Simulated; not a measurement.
# CH₅NO₃W: one molecule under many settings

How do the results and run time of CH₅NO₃W respond when the settings are drawn wide?

Method: the settings change from run to run; program: unnamed code, Gaussian basis.

**1. The relaxed structure**

An earlier PBE0-D4 in a triple-zeta def2 set relaxation fixed the geometry. W takes a core potential in def2 sets; no spin-orbit term is included.

11 atoms, charge 0, spin multiplicity 1.

Atoms are counted from 1 here; the program's logs count them from 0.

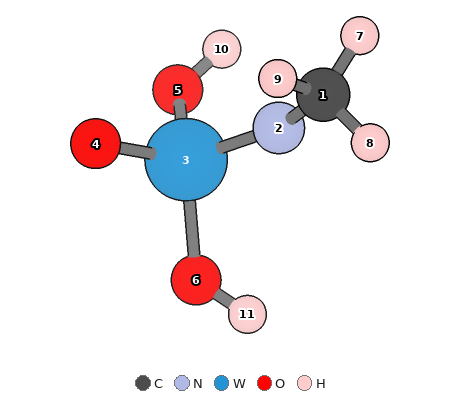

The geometry (carbon dark grey, nitrogen light blue, tungsten blue, oxygen red, hydrogen pink); atoms are numbered from 1 in the order of the file.

**2. RPA/def2-TZVPP**

Set apart from the defaults: multiplicity 3, a grid of angular degree 47, a point charge of 2.00 e beside it.

in.yaml reads:

```yaml
crystal:
  periodic: [false, false, false]
  atoms:
    - {symbol: C, position_ang: [0.363716, -1.726156, -0.791131]}
    - {symbol: N, position_ang: [0.086792, -0.393082, -0.387857]}
    - {symbol: W, position_ang: [-0.190434, 0.866444, 0.790531]}
    - {symbol: O, position_ang: [-0.085858, 0.191766, 2.358698]}
    - {symbol: O, position_ang: [1.144337, 2.197336, 0.583016]}
    - {symbol: O, position_ang: [-1.927367, 1.578454, 0.521731]}
    - {symbol: H, position_ang: [1.283568, -1.759934, -1.384006]}
    - {symbol: H, position_ang: [-0.446683, -2.108562, -1.420248]}
    - {symbol: H, position_ang: [0.480279, -2.393999, 0.069442]}
    - {symbol: H, position_ang: [1.787310, 2.205378, -0.127411]}
    - {symbol: H, position_ang: [-2.495671, 1.342364, -0.212774]}
basis:
  gaussian: {orbitals: def2-TZVPP, final_grid: {core_spheres: 20, valence_spheres: 16, degree: 47}, point_charges: [{charge: 2.00, position_ang: [5.395, 0.267, 0.349]}]}
magnetization: {spin_polarized: true, initial_magnetization: 2}
hamiltonian: {xc: {name: HF}}
correlation: {method: rpa}
```

Command:

```console
$ dft run in.yaml --threads 4 --pin off --events-out ev --progress --plain --max-ram 11315MiB
```

Standard output:

```text
Functional definition: HF
  name "HF"
  cite "Fock, Z. Phys. 61, 126 (1930) doi:10.1007/BF01340294"
  parent pbe
  exchange = exact_x
  correlation = 0
1775 factors; integrals over basis functions are off by at most 8.6e-4 eV
mean field evaluation 1: about -10499.8815 eV, gradient 5.5e1 eV
mean field evaluation 2: about -10499.9034 eV, gradient 5.5e1 eV
mean field evaluation 4: about -10511.1772 eV, gradient 1.1e1 eV
mean field evaluation 8: about -10511.9834 eV, gradient 5.9e-1 eV
mean field evaluation 16: about -10512.5025 eV, gradient 1.0e1 eV
mean field evaluation 32: about -10513.3647 eV, gradient 9.5e-6 eV
mean field evaluation 64: about -10513.4184 eV, gradient 4.5e-6 eV
mean field evaluation 96: about -10510.6810 eV, gradient 7.5e0 eV
mean field evaluation 128: about -10513.2976 eV, gradient 4.4e-1 eV
mean field evaluation 160: about -10509.9732 eV, gradient 1.0e1 eV
mean field evaluation 192: about -10513.4172 eV, gradient 2.3e-1 eV
mean field evaluation 224: about -10513.4182 eV, gradient 1.3e-1 eV
mean field evaluation 256: about -10513.3648 eV, gradient 9.6e-3 eV
mean field evaluation 288: about -10513.3646 eV, gradient 6.9e-2 eV
mean field evaluation 320: about -10512.1048 eV, gradient 4.3e-5 eV
mean field -10513.41838460 eV, -386.3609993831 hartree, gradient 4.5e-6 eV, S^2 2.032188; 24 other end points of the search recorded, 0 dependent functions left out
5 core orbitals not correlated: weight in the atoms' cores, before any rotation towards them, 1.000 or more for the frozen orbitals, at most 0.000 for the correlated occupied ones
reference -10513.41838460 eV, -386.3609993831 hartree; 24, 22 occupied and 252, 254 virtual orbitals, 1775 factors
Total energy: -10559.61068689 eV, -388.0585351819 hartree
```

It took 2.7 min on 4 threads of Arm Neoverse V2, shared host; peak memory 1 GiB.

⟨S²⟩ 2.032.

**3. r2SCANh/def2-mTZVP**

Options: charge -1, multiplicity 2, D3(BJ) dispersion, the search for lower states set to off.

in.yaml, as its differences from that of step 2:

```diff
@@ -15,5 +15,7 @@
 basis:
-  gaussian: {orbitals: def2-TZVPP, final_grid: {core_spheres: 20, valence_spheres: 16, degree: 47}, point_charges: [{charge: 2.00, position_ang: [5.395, 0.267, 0.349]}]}
-magnetization: {spin_polarized: true, initial_magnetization: 2}
-hamiltonian: {xc: {name: HF}}
-correlation: {method: rpa}
+  gaussian: {orbitals: def2-mTZVP}
+total_charge: -1
+magnetization: {spin_polarized: true, initial_magnetization: 1}
+hamiltonian: {xc: {name: r2SCANh}, dispersion: d3bj}
+scf: {lower_state_search: off}
+output: {forces: true}
```

Same command.

Standard output:

```text
Warning: the engine holds no damping parameters fitted to this dispersion correction and functional, so the run takes those fitted to r2scanh beside the three-body term, which d3bj leaves out (hamiltonian.dispersion, under Limitations)
Functional definition: r2SCANh
  name "r2SCANh"
  cite "Bursch, Neugebauer, Ehlert & Grimme, J. Chem. Phys. 156, 134105 (2022) doi:10.1063/5.0086040"
  cite "Furness, Kaplan, Ning, Perdew & Sun, J. Phys. Chem. Lett. 11, 8208 (2020) doi:10.1021/acs.jpclett.0c02405"
  cite "Furness, Kaplan, Ning, Perdew & Sun, J. Phys. Chem. Lett. 11, 9248 (2020) doi:10.1021/acs.jpclett.0c03077"
  parent r2scan
  parameter a = 0.1
  parameter k0 = 0.174
  parameter k1 = 0.065
  parameter a1 = 4.9479
  exchange = (1 - a)*r2scan_x(k0 = k0, k1 = k1, a1 = a1) + a*exact_x
  correlation = r2scan_c
these checks for a lower state are left out or cut short: stability, starts, cluster_reference, orbital_swaps, neighbouring_geometries, increment
1340 factors; their error is unknown
mean field evaluation 1: about -10558.8672 eV, gradient 6.9e1 eV
mean field evaluation 2: about -10394.9120 eV, gradient 2.1e2 eV
mean field evaluation 4: about -10574.4594 eV, gradient 2.5e1 eV
mean field evaluation 8: about -10576.6928 eV, gradient 9.7e-1 eV
mean field evaluation 16: about -10576.6859 eV, gradient 2.3e-1 eV
mean field evaluation 32: about -10576.6861 eV, gradient 2.7e-5 eV
mean field -10576.68612000 eV, -388.6860457747 hartree, gradient 7.8e-6 eV, S^2 0.755080; 0 other end points of the search recorded, 0 dependent functions left out
the calculation of the forces begins
reference -10576.68614251 eV, -388.6860466019 hartree; 29, 28 occupied and 132, 133 virtual orbitals, 1340 factors
Total energy: -10576.76011924 eV, -388.6887651964 hartree
Atom 0 at     0.363716    -1.726156    -0.791131 Å, force    -0.114989     0.556062     0.144585 eV/Å
Atom 1 at     0.086792    -0.393082    -0.387857 Å, force     0.198459    -0.733334    -2.580313 eV/Å
Atom 2 at    -0.190434     0.866444     0.790531 Å, force    -0.078265     0.406554    -0.258787 eV/Å
Atom 3 at    -0.085858     0.191766     2.358698 Å, force    -0.009344    -0.209446     2.585182 eV/Å
Atom 4 at     1.144337     2.197336     0.583016 Å, force     0.885313     0.886600     0.600923 eV/Å
Atom 5 at    -1.927367     1.578454     0.521731 Å, force    -1.177585     0.470361     0.561072 eV/Å
Atom 6 at     1.283568    -1.759934    -1.384006 Å, force     0.050131    -0.102073    -0.034902 eV/Å
Atom 7 at    -0.446683    -2.108562    -1.420248 Å, force    -0.005042    -0.113102    -0.035695 eV/Å
Atom 8 at     0.480279    -2.393999     0.069442 Å, force     0.062295    -0.328706     0.187798 eV/Å
Atom 9 at     1.787310     2.205378    -0.127411 Å, force     0.554487    -0.323258    -0.574854 eV/Å
Atom 10 at    -2.495671     1.342364    -0.212774 Å, force    -0.365460    -0.509657    -0.595010 eV/Å
Dipole moment:     0.066408    -0.274932    -0.507357 e Å
Checks for a lower state left out: stability, starts, cluster_reference, orbital_swaps, neighbouring_geometries, increment
```

Run time: 9.5 s. Hardware: 4 threads of Arm Neoverse V2, shared host; peak memory 0.49 GiB.

Largest force 2.690 eV/Å, ⟨S²⟩ 0.755.

**4. revPBE/def2-mTZVPP**

This run has multiplicity 3, D4 dispersion.

in.yaml, as its differences from that of step 3:

```diff
@@ -15,7 +15,5 @@
 basis:
-  gaussian: {orbitals: def2-mTZVP}
-total_charge: -1
-magnetization: {spin_polarized: true, initial_magnetization: 1}
-hamiltonian: {xc: {name: r2SCANh}, dispersion: d3bj}
-scf: {lower_state_search: off}
+  gaussian: {orbitals: def2-mTZVPP}
+magnetization: {spin_polarized: true, initial_magnetization: 2}
+hamiltonian: {xc: {name: revPBE}, dispersion: d4}
 output: {forces: true}
```

Launched as before.

Standard output:

```text
Functional definition: revPBE
  name "revPBE"
  cite "Zhang & Yang, Phys. Rev. Lett. 80, 890 (1998) doi:10.1103/PhysRevLett.80.890"
  cite "Perdew, Burke & Ernzerhof, Phys. Rev. Lett. 77, 3865 (1996) doi:10.1103/PhysRevLett.77.3865"
  parameter kappa = 1.245
  parameter beta = 0.06672455060314922
  exchange = pbe_x(kappa = kappa, mu = beta*pi^2/3)
  correlation = pbe_c(beta = beta)
1423 factors; their error is unknown
mean field evaluation 1: about -10554.9024 eV, gradient 8.2e1 eV
mean field evaluation 2: about -10381.1522 eV, gradient 2.1e2 eV
mean field evaluation 4: about -10566.8686 eV, gradient 5.3e1 eV
mean field evaluation 8: about -10577.8226 eV, gradient 4.0e0 eV
mean field evaluation 16: about -10577.9067 eV, gradient 1.1e-1 eV
mean field evaluation 32: about -10577.8876 eV, gradient 8.4e-5 eV
mean field evaluation 64: about -10575.0193 eV, gradient 1.1e1 eV
mean field evaluation 96: about -10576.6077 eV, gradient 3.1e0 eV
mean field evaluation 128: about -10577.8667 eV, gradient 3.0e-1 eV
mean field -10577.88758971 eV, -388.7301989720 hartree, gradient 8.7e-6 eV, S^2 2.004970; 7 other end points of the search recorded, 0 dependent functions left out
the calculation of the forces begins
reference -10577.88764955 eV, -388.7302011712 hartree; 29, 27 occupied and 147, 149 virtual orbitals, 1423 factors
Total energy: -10578.58185460 eV, -388.7557127363 hartree
Atom 0 at     0.363716    -1.726156    -0.791131 Å, force     0.133065     1.058077    -0.868458 eV/Å
Atom 1 at     0.086792    -0.393082    -0.387857 Å, force     0.995185    -5.772185    -4.292126 eV/Å
Atom 2 at    -0.190434     0.866444     0.790531 Å, force    -0.621928     5.489530     2.283623 eV/Å
Atom 3 at    -0.085858     0.191766     2.358698 Å, force    -0.198623    -1.687370     3.276456 eV/Å
Atom 4 at     1.144337     2.197336     0.583016 Å, force     1.074752     0.963097    -0.054928 eV/Å
Atom 5 at    -1.927367     1.578454     0.521731 Å, force    -0.995225     0.920465     0.267894 eV/Å
Atom 6 at     1.283568    -1.759934    -1.384006 Å, force     0.370380    -0.149920    -0.086970 eV/Å
Atom 7 at    -0.446683    -2.108562    -1.420248 Å, force    -0.388547    -0.367581    -0.074830 eV/Å
Atom 8 at     0.480279    -2.393999     0.069442 Å, force    -0.022905    -0.173583     0.496414 eV/Å
Atom 9 at     1.787310     2.205378    -0.127411 Å, force     0.334849     0.172670    -0.407242 eV/Å
Atom 10 at    -2.495671     1.342364    -0.212774 Å, force    -0.681003    -0.453200    -0.539834 eV/Å
Dipole moment:     0.167306    -0.527624    -0.978723 e Å
```

It took 25 s on 4 threads of Arm Neoverse V2, shared host; peak memory 0.58 GiB.

Largest force 7.262 eV/Å, dipole 5.40 D, ⟨S²⟩ 2.005.

**5. RPBE/def2-TZVPP**

Set apart from the defaults: atoms shaken by 0.15 Å, D3(BJ) with three-body dispersion.

in.yaml reads:

```yaml
crystal:
  periodic: [false, false, false]
  atoms:
    - {symbol: C, position_ang: [0.435593, -1.875649, -0.841803]}
    - {symbol: N, position_ang: [-0.009116, -0.410882, -0.758684]}
    - {symbol: W, position_ang: [-0.280759, 0.857783, 0.544492]}
    - {symbol: O, position_ang: [-0.153845, 0.200012, 2.347684]}
    - {symbol: O, position_ang: [1.417841, 2.199040, 0.818521]}
    - {symbol: O, position_ang: [-1.910741, 1.433523, 0.194316]}
    - {symbol: H, position_ang: [1.322199, -1.649308, -1.228724]}
    - {symbol: H, position_ang: [-0.102590, -2.305262, -1.538359]}
    - {symbol: H, position_ang: [0.273749, -2.175593, -0.017128]}
    - {symbol: H, position_ang: [1.472467, 2.192806, -0.072021]}
    - {symbol: H, position_ang: [-2.115557, 1.454016, -0.412800]}
basis:
  gaussian: {orbitals: def2-TZVPP}
hamiltonian: {xc: {name: RPBE}, dispersion: d3bjatm}
output: {forces: true}
```

Same command.

Standard output:

```text
Functional definition: RPBE
  name "RPBE"
  cite "Hammer, Hansen & Nørskov, Phys. Rev. B 59, 7413 (1999) doi:10.1103/PhysRevB.59.7413"
  cite "Perdew, Burke & Ernzerhof, Phys. Rev. Lett. 77, 3865 (1996) doi:10.1103/PhysRevLett.77.3865"
  parameter kappa = 0.804
  parameter beta = 0.06672455060314922
  exchange = rpbe_x(kappa = kappa, mu = beta*pi^2/3)
  correlation = pbe_c(beta = beta)
1418 factors; their error is unknown
mean field evaluation 1: about -10531.3580 eV, gradient 1.6e2 eV
mean field evaluation 2: about -10085.3327 eV, gradient 4.3e2 eV
mean field evaluation 4: about -10493.3800 eV, gradient 2.0e2 eV
mean field evaluation 8: about -10573.9737 eV, gradient 2.9e1 eV
mean field evaluation 16: about -10575.4988 eV, gradient 2.9e-1 eV
mean field -10575.49892454 eV, -388.6424171462 hartree, gradient 4.5e-5 eV, S^2 0.000000; 0 other end points of the search recorded, 0 dependent functions left out
the calculation of the forces begins
reference -10575.49896980 eV, -388.6424188097 hartree; 28, 28 occupied and 253, 253 virtual orbitals, 1418 factors
Total energy: -10577.11969489 eV, -388.7019793578 hartree
Atom 0 at     0.435593    -1.875649    -0.841803 Å, force     0.014145     8.176888    -6.525157 eV/Å
Atom 1 at    -0.009116    -0.410882    -0.758684 Å, force    -0.526264     1.433063     2.199580 eV/Å
Atom 2 at    -0.280759     0.857783     0.544492 Å, force     7.837425    -4.339231     6.869749 eV/Å
Atom 3 at    -0.153845     0.200012     2.347684 Å, force    -0.930919     1.537066    -5.959093 eV/Å
Atom 4 at     1.417841     2.199040     0.818521 Å, force    -3.532044    -2.048095     3.847430 eV/Å
Atom 5 at    -1.910741     1.433523     0.194316 Å, force    14.957442     0.296095    54.320982 eV/Å
Atom 6 at     1.322199    -1.649308    -1.228724 Å, force     4.644844    -0.379477    -0.989900 eV/Å
Atom 7 at    -0.102590    -2.305262    -1.538359 Å, force    -3.047246    -2.469908    -3.686709 eV/Å
Atom 8 at     0.273749    -2.175593    -0.017128 Å, force    -1.136444    -4.708611    11.127766 eV/Å
Atom 9 at     1.472467     2.192806    -0.072021 Å, force     1.514798     0.709512    -5.528845 eV/Å
Atom 10 at    -2.115557     1.454016    -0.412800 Å, force   -19.795737     1.792699   -55.675803 eV/Å
Dipole moment:    -0.312137    -0.182298    -1.015916 e Å
```

It took 3.5 s on 4 threads of Arm Neoverse V2, shared host; peak memory 0.38 GiB.

Largest force 59.118 eV/Å, dipole 5.18 D.

**6. B97M-V/def2-TZVP**

Set apart from the defaults: charge -1, multiplicity 2, high accuracy.

in.yaml reads:

```yaml
crystal:
  periodic: [false, false, false]
  atoms:
    - {symbol: C, position_ang: [0.363716, -1.726156, -0.791131]}
    - {symbol: N, position_ang: [0.086792, -0.393082, -0.387857]}
    - {symbol: W, position_ang: [-0.190434, 0.866444, 0.790531]}
    - {symbol: O, position_ang: [-0.085858, 0.191766, 2.358698]}
    - {symbol: O, position_ang: [1.144337, 2.197336, 0.583016]}
    - {symbol: O, position_ang: [-1.927367, 1.578454, 0.521731]}
    - {symbol: H, position_ang: [1.283568, -1.759934, -1.384006]}
    - {symbol: H, position_ang: [-0.446683, -2.108562, -1.420248]}
    - {symbol: H, position_ang: [0.480279, -2.393999, 0.069442]}
    - {symbol: H, position_ang: [1.787310, 2.205378, -0.127411]}
    - {symbol: H, position_ang: [-2.495671, 1.342364, -0.212774]}
basis:
  gaussian: {orbitals: def2-TZVP}
total_charge: -1
magnetization: {spin_polarized: true, initial_magnetization: 1}
hamiltonian: {xc: {name: B97M-V}}
accuracy: high
```

Same command.

Standard output:

```text
Functional definition: B97M-V
  name "B97M-V"
  cite "Mardirossian & Head-Gordon, J. Chem. Phys. 142, 074111 (2015) doi:10.1063/1.4907719"
  cite "Becke, J. Chem. Phys. 107, 8554 (1997) doi:10.1063/1.475007"
  cite "Vydrov & Van Voorhis, J. Chem. Phys. 133, 244103 (2010) doi:10.1063/1.3521275"
  # Of w^i u^j: cxij and so on, Table III.
  parameter cx00 = 1.000
  parameter cx01 = 1.308
  parameter cx02 = 1.901
  parameter cx10 = 0.416
  parameter cx11 = 3.070
  parameter css00 = 1.000
  parameter css02 = -1.855
  parameter css10 = -5.668
  parameter css32 = -20.497
  parameter css42 = -20.364
  parameter cos00 = 1.000
  parameter cos01 = 1.573
  parameter cos03 = -6.298
  parameter cos10 = 2.535
  parameter cos32 = -6.427
  parameter b = 6.0
  parameter c = 0.01
  gx(w, u) = cx00 + cx01*u + cx02*u^2 + (cx10 + cx11*u)*w
  gss(w, u) = css00 + css02*u^2 + css10*w + (css32*w^3 + css42*w^4)*u^2
  gos(w, u) = cos00 + cos01*u + cos03*u^3 + cos10*w + cos32*w^3*u^2
  exchange = spin_sum(e_x_unif_s*gx(b97_w, b97_u_x))
  correlation = spin_sum(e_c_pw_mod_same_spin*gss(b97_w, b97_u_same))
      + integral(e_c_pw_mod_opposite_spin*gos(b97_w_opposite, b97_u_opposite)) + vv10(b, c)
4082 factors; integrals over basis functions are off by at most 5.7e-8 eV
mean field evaluation 1: about -10559.9268 eV, gradient 7.4e1 eV
mean field evaluation 2: about -10342.7750 eV, gradient 2.3e2 eV
mean field evaluation 4: about -10576.4102 eV, gradient 3.5e1 eV
mean field evaluation 8: about -10580.9218 eV, gradient 1.5e0 eV
mean field evaluation 16: about -10580.9303 eV, gradient 1.4e-2 eV
mean field evaluation 32: about -10580.9303 eV, gradient 9.7e-7 eV
mean field evaluation 64: about -10580.5417 eV, gradient 9.2e-3 eV
mean field -10580.93033792 eV, -388.8420179062 hartree, gradient 8.6e-8 eV, S^2 0.750929; 8 other end points of the search recorded, 0 dependent functions left out
reference -10580.93034607 eV, -388.8420182059 hartree; 29, 28 occupied and 196, 197 virtual orbitals, 4082 factors
Total energy: -10580.93034607 eV, -388.8420182059 hartree
```

It took 2.7 min on 4 threads of Arm Neoverse V2, shared host; peak memory 2.5 GiB.

⟨S²⟩ 0.751.

**7. PBEsol/def2-TZVP**

Options: atoms shaken by 0.03 Å.

in.yaml reads:

```yaml
crystal:
  periodic: [false, false, false]
  atoms:
    - {symbol: C, position_ang: [0.394902, -1.725336, -0.812163]}
    - {symbol: N, position_ang: [0.109621, -0.416555, -0.388226]}
    - {symbol: W, position_ang: [-0.233593, 0.871377, 0.793461]}
    - {symbol: O, position_ang: [-0.117751, 0.234932, 2.362733]}
    - {symbol: O, position_ang: [1.182325, 2.241272, 0.593367]}
    - {symbol: O, position_ang: [-1.884199, 1.593724, 0.479773]}
    - {symbol: H, position_ang: [1.279428, -1.793955, -1.399496]}
    - {symbol: H, position_ang: [-0.455431, -2.134503, -1.412265]}
    - {symbol: H, position_ang: [0.511912, -2.384267, 0.023597]}
    - {symbol: H, position_ang: [1.745079, 2.230938, -0.128142]}
    - {symbol: H, position_ang: [-2.476123, 1.335173, -0.215980]}
basis:
  gaussian: {orbitals: def2-TZVP}
hamiltonian: {xc: {name: PBEsol}}
```

The command is unchanged.

Standard output:

```text
Functional definition: PBEsol
  name "PBEsol"
  cite "Perdew et al., Phys. Rev. Lett. 100, 136406 (2008) doi:10.1103/PhysRevLett.100.136406"
  cite "Perdew, Burke & Ernzerhof, Phys. Rev. Lett. 77, 3865 (1996) doi:10.1103/PhysRevLett.77.3865"
  parent pbesol
  exchange = pbesol_x
  correlation = pbesol_c
1332 factors; their error is unknown
mean field evaluation 1: about -10509.2601 eV, gradient 1.4e2 eV
mean field evaluation 2: about -10239.0450 eV, gradient 3.6e2 eV
mean field evaluation 4: about -10531.8011 eV, gradient 7.9e1 eV
mean field evaluation 8: about -10542.2767 eV, gradient 4.1e0 eV
mean field evaluation 16: about -10542.2861 eV, gradient 4.1e-2 eV
mean field -10542.28615202 eV, -387.4218702684 hartree, gradient 4.3e-5 eV, S^2 0.000000; 0 other end points of the search recorded, 0 dependent functions left out
reference -10542.28619780 eV, -387.4218719508 hartree; 28, 28 occupied and 197, 197 virtual orbitals, 1332 factors
Total energy: -10542.28619780 eV, -387.4218719508 hartree
```

Run time: 2.2 s. Hardware: 4 threads of Arm Neoverse V2, shared host; peak memory 0.28 GiB.

**8. PBE-QIDH/def2-mTZVPP**

in.yaml reads:

```yaml
crystal:
  periodic: [false, false, false]
  atoms:
    - {symbol: C, position_ang: [0.363716, -1.726156, -0.791131]}
    - {symbol: N, position_ang: [0.086792, -0.393082, -0.387857]}
    - {symbol: W, position_ang: [-0.190434, 0.866444, 0.790531]}
    - {symbol: O, position_ang: [-0.085858, 0.191766, 2.358698]}
    - {symbol: O, position_ang: [1.144337, 2.197336, 0.583016]}
    - {symbol: O, position_ang: [-1.927367, 1.578454, 0.521731]}
    - {symbol: H, position_ang: [1.283568, -1.759934, -1.384006]}
    - {symbol: H, position_ang: [-0.446683, -2.108562, -1.420248]}
    - {symbol: H, position_ang: [0.480279, -2.393999, 0.069442]}
    - {symbol: H, position_ang: [1.787310, 2.205378, -0.127411]}
    - {symbol: H, position_ang: [-2.495671, 1.342364, -0.212774]}
basis:
  gaussian: {orbitals: def2-mTZVPP}
hamiltonian: {xc: {name: PBE-QIDH}}
```

The command is unchanged.

Standard output:

```text
Functional definition: PBE-QIDH
  name "PBE-QIDH"
  cite "Brémond, Sancho-García, Pérez-Jiménez & Adamo, J. Chem. Phys. 141, 031101 (2014) doi:10.1063/1.4890314"
  cite "Perdew, Burke & Ernzerhof, Phys. Rev. Lett. 77, 3865 (1996) doi:10.1103/PhysRevLett.77.3865"
  parameter a = 3^(-1/3)
  parameter c = 1/3
  exchange = (1 - a)*pbe_x + a*exact_x
  correlation = (1 - c)*pbe_c + c*(mp2_os + mp2_ss)
1693 factors; integrals over basis functions are off by at most 8.5e-4 eV
mean field evaluation 1: about -10537.5698 eV, gradient 9.0e1 eV
mean field evaluation 2: about -10537.6153 eV, gradient 9.0e1 eV
mean field evaluation 4: about -10550.7864 eV, gradient 2.3e1 eV
mean field evaluation 8: about -10551.7689 eV, gradient 9.6e-1 eV
mean field evaluation 16: about -10551.7751 eV, gradient 1.5e-3 eV
mean field -10551.77505594 eV, -387.7705810559 hartree, gradient 5.9e-6 eV, S^2 0.000000; 0 other end points of the search recorded, 0 dependent functions left out
5 core orbitals not correlated: weight in the atoms' cores, before any rotation towards them, 1.000 or more for the frozen orbitals, at most 0.000 for the correlated occupied ones
reference -10551.77506824 eV, -387.7705815079 hartree; 23, 23 occupied and 148, 148 virtual orbitals, 1693 factors
second order -42.61900945 eV of doubles, -0.00000000 eV of singles
Total energy: -10565.98140473 eV, -388.2926547443 hartree
```

Run time: 4.7 s. Hardware: 4 threads of Arm Neoverse V2, shared host; peak memory 0.47 GiB.

(Continued in part 2 of 2.)
